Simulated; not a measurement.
**GaP: single-point calculation**

System: GaP (C222₁, 4 atoms in the cell).
Method: DFT PBEsol, scalar-relativistic, plane waves, PAW, PAW set soft_1, no spin polarisation.

The structure derives from an entry of the Crystallography Open Database. Figures and captions count atoms from 1; the log counts them from 0 in places.

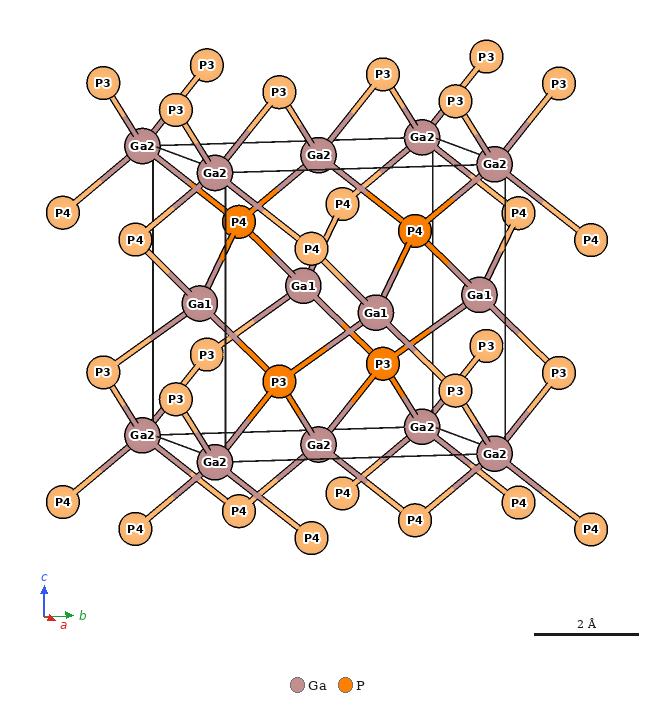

**Figure 1.** The input geometry (ball-and-stick view of the cell 2 times as large as that of the calculation, set on its symmetry axes, seen slightly off an axis; neighbours outside the cell are drawn fainter; atoms are numbered from 1 in the order of the input).

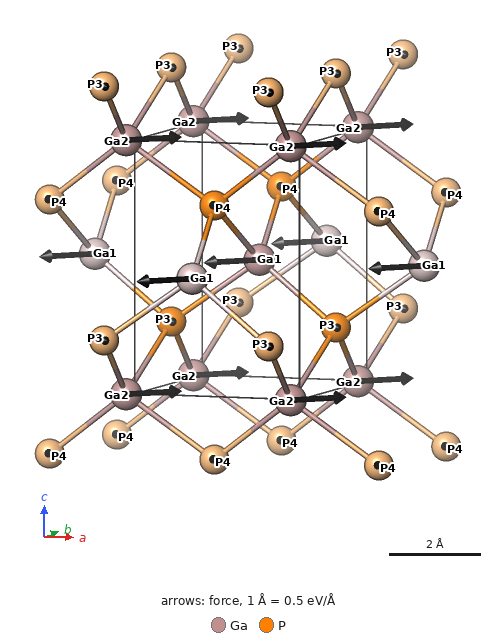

**Figure 2.** Forces on the atoms as black arrows (ball-and-stick view of the cell of the calculation, seen slightly off an axis; neighbours outside the cell are drawn fainter; atoms are numbered from 1 in the order of the input). The largest act on Ga1, Ga2 (0.68 eV/Å). The geometry is not a stationary point of this energy.

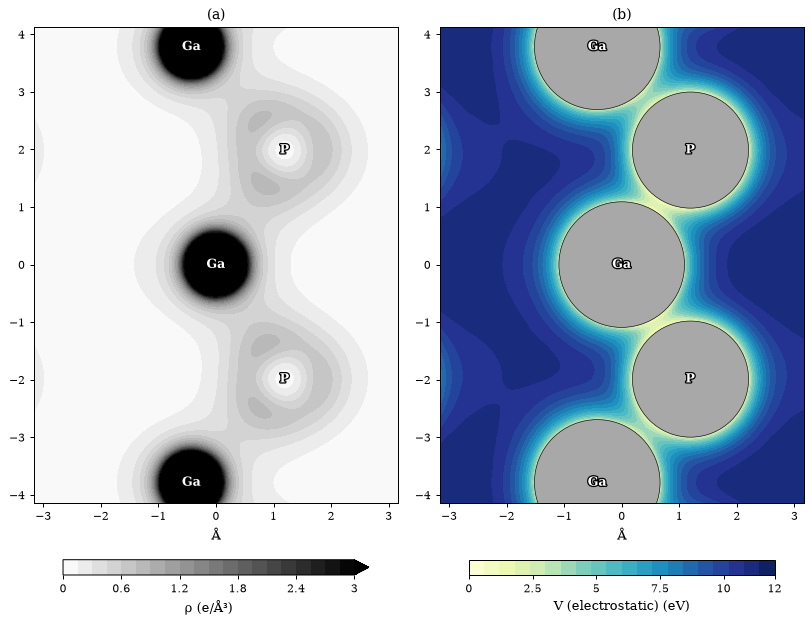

**Figure 3.** (a) valence pseudo-density; (b) electrostatic potential energy of an electron on the (101) plane of the conventional cell. Grey discs, where drawn, cover atomic cores. The section cuts through Ga and P sites. Ga–P (2.32 Å): the density is about 0.58 e/Å³ at the midpoint. Ga–P (2.42 Å): ρ is about 0.49 e/Å³ halfway. Away from the nuclei the density in this plane falls to 0.01 e/Å³ at its lowest. Outside the cores the potential energy rises away from the atoms and is highest about 2.3 Å from the nearest atoms; outside the discs it spans about 11 eV, and its zero is arbitrary. The fields are those of the smooth PAW valence density.

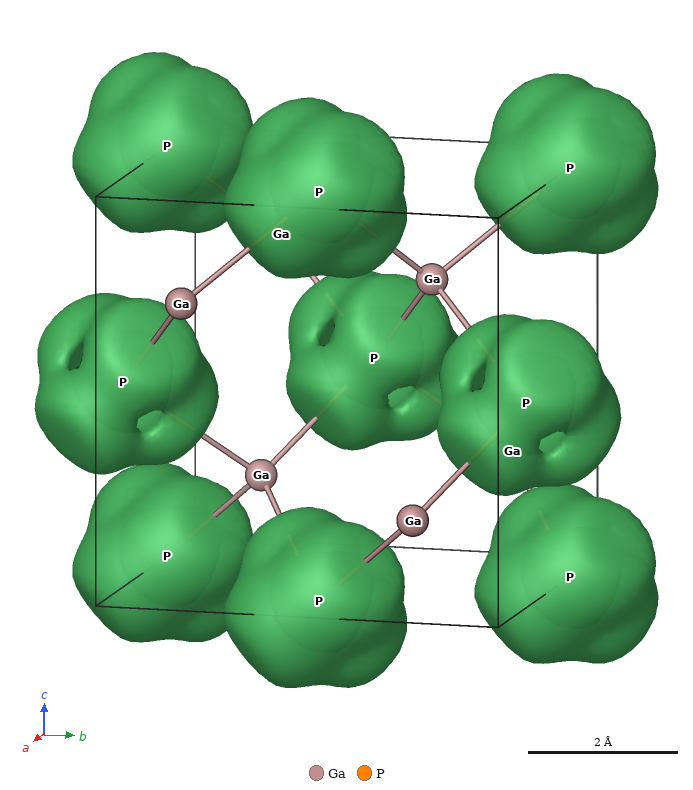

**Figure 4.** Isosurface of the electron localisation function at 0.7 (green), seen slightly off an axis. Core shells and regions of very low density are left out. Sticks mark near contacts. The outline is the cell set on symmetry axes. Values along the shortest contacts: Ga–P (2.32 Å): the ELF is about 0.75 at the midpoint. Ga–P (2.42 Å): the ELF is about 0.75 at the midpoint.

The input and output of the run follow.

Input
```yaml
crystal:
  lattice:
    - [0.0, -2.5290772416, -2.8146182205]
    - [0.0, 2.5290772416, -2.8146182205]
    - [5.6292364411, 0.0, 0.0]
  atoms:
    - { symbol: Ga, position: [0.5377467712, 0.5377467712, 0.5] }
    - { symbol: Ga, position: [-0.0377467712, -0.0377467712, 0.0] }
    - { symbol: P, position: [0.0287395895, 0.4712604105, 0.25] }
    - { symbol: P, position: [0.4712604105, 0.0287395895, 0.75] }
basis:
  ecutwfc: 420
kpoints:
  mp_grid: { grid: [8, 8, 6] }
hamiltonian:
  xc: pbesol
  pseudopotentials: { kind: paw, paw: { folder: soft_1 } }
scf:
  occupations: { method: gaussian, width: 0.05 }
output:
  forces: true
  stress: true
  eigenvalues: true
  write_density: true
  write_potential: true
  elf: true
  volumetric_format: npy
```

Run as:
```bash
dft run input.yaml --threads 1 --pin off --max-ram 2048MiB --backend cpu --events-out ev --progress --plain --runs-dir out
```

What the program printed
```
Warning: [file] the record states the generating functional pbe (its physics header spells it `PBE`), which answers neither for hamiltonian.xc's functional nor for the pbesol family's — results may be inconsistent (PPs are generated against a specific XC)
Warning: [file] the record states the generating functional pbe (its physics header spells it `PBE`), which answers neither for hamiltonian.xc's functional nor for the pbesol family's — results may be inconsistent (PPs are generated against a specific XC)
Engine: dft, aarch64-unknown-linux-gnu
Pseudopotentials: kind: paw
Pseudopotential: Ga, paw, valence charge 13, recommended cutoff 420 eV (normal), [file]
Pseudopotential: P, paw, valence charge 5, recommended cutoff 420 eV (normal), [file]
Functional definition: PBEsol
  exchange = pbesol_x
  correlation = pbesol_c
Crystal: 4 atoms, lattice volume = 80.142 Å³
Basis set: ecut = 420 eV, 1587 PW (Γ), exchange–correlation on 54×54×80 points (8 copies of the dense FFT grid, shifted against one another)
Bands: 22, of which v1, the nominal top of the filled ones, is band 18 counted from 1 (17 counted from 0)
Symmetry: 4 space group operations
Space group: C2221 (ITA 20), of the structure as read, at distance tolerance 4.3e-5 Å
k-points: 84 of 384 (time reversal used)
Non-local potential: Ga, projectors of the file, l = 0: 2, l = 1: 2, l = 2: 3, l = 3: 1
Non-local potential: P, projectors of the file, l = 0: 2, l = 1: 2, l = 2: 1
PAW form: soft (Blöchl's): semilocal exchange-correlation on the pseudo side does not see the compensation charge
PAW frozen core: Ga, regenerated for the run's functional, and the local potential with it (the file was generated under x = pbe(κ = 0.804, μ = 0.2195149727645171), c = pbe(β = 0.06672455060314922))
PAW frozen core: P, regenerated for the run's functional, and the local potential with it (the file was generated under x = pbe(κ = 0.804, μ = 0.2195149727645171), c = pbe(β = 0.06672455060314922))
PAW one-centre angular grid: Ga, 590 points (default); XC on 64 Gauss nodes
PAW one-centre angular grid: P, 110 points (default); XC on 64 Gauss nodes
Initial density: superposition of atomic densities (chi_scale 0.1, normalization cell, long waves kept (reshape's long-wave potential 0.00 eV rms))
Initial wavefunctions: pseudopotential atomic-orbital guess
Functional: x = pbesol(κ = 0.804, μ = 0.12345679012345678), c = pbesol(β = 0.046)
SCF iter   1: F=—  HF=-8968.185679 eV  |F-HF|=—  |Δ(HF+E_count)|=         —  Δρ=4.44e-2  dr2=1.25e0  ethr=3.10e-3  ⟨swp⟩=7.1  Hψ=10023  notcnv=0
preconditioner: auto → Resta (q_TF=auto, 2.388 Å⁻¹)  ε∞=4.3  [insulator: Δε(μ)=0.948 eV  Ē_g=13.619 eV  σ=0.050 eV  W_gap=1.00  n_scr=18 (ndim 8)  ℏωp=24.9 eV  f_vac=0.000  D(μ)=0.00/eV (n_scr^D=0)  ε∞_Penn≈4.3]
SCF iter   2: F=—  HF=-8967.937638 eV  |F-HF|=—  |Δ(HF+E_count)|=   2.48e-1  Δρ=2.55e-2  dr2=3.65e-1  ethr=3.10e-3  ⟨swp⟩=2.0  Hψ=2856  notcnv=0
SCF iter   3: F=—  HF=-8967.879825 eV  |F-HF|=—  |Δ(HF+E_count)|=   5.78e-2  Δρ=5.15e-3  dr2=1.98e-2  ethr=1.01e-3  ⟨swp⟩=2.2  Hψ=3444  notcnv=0
SCF iter   4: F=—  HF=-8967.862192 eV  |F-HF|=—  |Δ(HF+E_count)|=   1.76e-2  Δρ=1.93e-3  dr2=4.38e-3  ethr=5.49e-5  ⟨swp⟩=2.0  Hψ=3700  notcnv=0
SCF iter   5: F=—  HF=-8967.862185 eV  |F-HF|=—  |Δ(HF+E_count)|=   6.38e-6  Δρ=7.93e-4  dr2=5.35e-4  ethr=1.22e-5  ⟨swp⟩=2.0  Hψ=3402  notcnv=0
SCF iter   6: F=—  HF=-8967.862599 eV  |F-HF|=—  |Δ(HF+E_count)|=   4.13e-4  Δρ=1.07e-4  dr2=1.05e-5  ethr=1.49e-6  ⟨swp⟩=3.0  Hψ=3360  notcnv=0
SCF iter   7: F=—  HF=-8967.862602 eV  |F-HF|=—  |Δ(HF+E_count)|=   3.12e-6  Δρ=2.29e-5  dr2=2.08e-7  ethr=2.90e-8  ⟨swp⟩=2.0  Hψ=2550  notcnv=0
SCF iter   8: F=-8967.862602 eV  HF=-8967.862602 eV  |F-HF|=1.20e-8  |Δ(HF+E_count)|=   5.66e-7  Δρ=4.23e-6  dr2=1.20e-8  ethr=2.78e-10  ⟨swp⟩=11.9  Hψ=14615  notcnv=0
SCF 1 converged in 8 iterations: F = -8967.862602 eV  dr2 = 1.20e-8
  greatest PAW one-centre occupation: 0.994 electrons in one spin orbital (limit 2), on the Ga atom at site 1 (counted from 0), in its partial waves of l = 2
SCF converged after 8 iterations
Free energy (F): -8967.862602 eV
Harris-Foulkes:  -8967.862602 eV  (|F-HF|=1.20e-8)
Internal energy: -8967.862602 eV  (E = F + TS)
E sigma→0 (E₀):  -8967.862602 eV
Fermi energy:    7.624711 eV
--- Per-component energies (eV) ---
  E_band       = -116.579275
  E_kinetic    = 360.985391
  E_local      = -3325.603585  (includes V_loc(G=0)·N_el)
  E_nonlocal   = -118.766519
  E_hartree    = 2015.560793
  E_xc         = -270.066522
  E_vxc        = -234.358605  (∫ρ·V_xc dr)
  E_paw        = -4990.793835  (= ΣΔE_a)
  E_vpaw       = -829.953652  (= ΣTr[D̂ρ^β])
  E_aug_tail   = -0.000406  (compensation charges beyond the density's cutoff)
  E_ewald      = -2640.996069
  E_core_change = 1.818150  (= ΣΔE_core)
  E_smearing   = -0.000000  (= −TS)
  E_closure    = 0.000000  (closes the sum)
  Σ components = -8967.862602   (vs F -8967.862602, Δ=0.00e0)
--- Forces (eV/Å), atoms counted from 1 ---
  atom   1  Ga     0.00000000     0.00000000     0.68049954
  atom   2  Ga     0.00000000    -0.00000000    -0.68049954
  atom   3  P      0.00000000    -0.08625485     0.00000000
  atom   4  P      0.00000000     0.08625485     0.00000000
  max |Σ_I F_I| component: 5.55e-17 eV/Å
--- Stress (GPa, compression-positive) ---
       -2.331600       0.000000      -0.000000
        0.000000       3.971387      -0.000000
       -0.000000      -0.000000      -2.846816
  P = ⅓ Tr σ = -0.4023 GPa (-4.023 kbar)
--- Band table (eV; the first three rows and the last of 84) ---
  k-point 0: bands = ["-7.5700", "-7.4740", "-7.4727", "-7.4509", "-7.4202", "-7.3989", "-7.3956", "-7.3786", "-7.3664", "-7.3598", "-5.4113", "-2.5661", "0.1037", "4.6189", "4.8216", "6.9336", "6.9926", "7.3403", "8.7561", "8.7898", "9.3091", "11.0675"]
  k-point 1: bands = ["-7.5663", "-7.4851", "-7.4687", "-7.4480", "-7.4193", "-7.4018", "-7.3962", "-7.3766", "-7.3666", "-7.3604", "-5.2987", "-2.9819", "0.6647", "4.7235", "4.9212", "6.1269", "6.6932", "7.0275", "8.8887", "9.3833", "9.5951", "10.8600"]
  k-point 2: bands = ["-7.5550", "-7.5106", "-7.4551", "-7.4397", "-7.4240", "-7.4147", "-7.3891", "-7.3757", "-7.3667", "-7.3623", "-4.9666", "-3.7350", "1.8440", "4.6207", "5.0765", "5.2949", "6.1475", "6.3876", "9.1510", "9.8250", "10.1228", "10.6468"]
  k-point 83: bands = ["-7.5663", "-7.5663", "-7.4327", "-7.4327", "-7.4095", "-7.4095", "-7.3926", "-7.3926", "-7.3511", "-7.3511", "-2.2579", "-2.2579", "0.6277", "0.6277", "3.5171", "3.5171", "3.7019", "3.7019", "10.8123", "10.8123", "11.7189", "11.7189"]
```

Summary

```csv
quantity,value
outcome,converged
space group (tolerance 0.01 Å),C222₁ (20)
electrons treated,36
free energy,−8967.8626 eV
Fermi energy,7.625 eV
gap on the k-point mesh,0.57 eV
pressure,−0.40 GPa
largest force (length of the vector),0.680 eV/Å
hardware,"1 thread of Arm Neoverse N1, 98 GiB of memory available, shared host"
wall time,36 s
peak memory,0.37 GiB
```

The program warns: the PAW datasets were made with another functional.
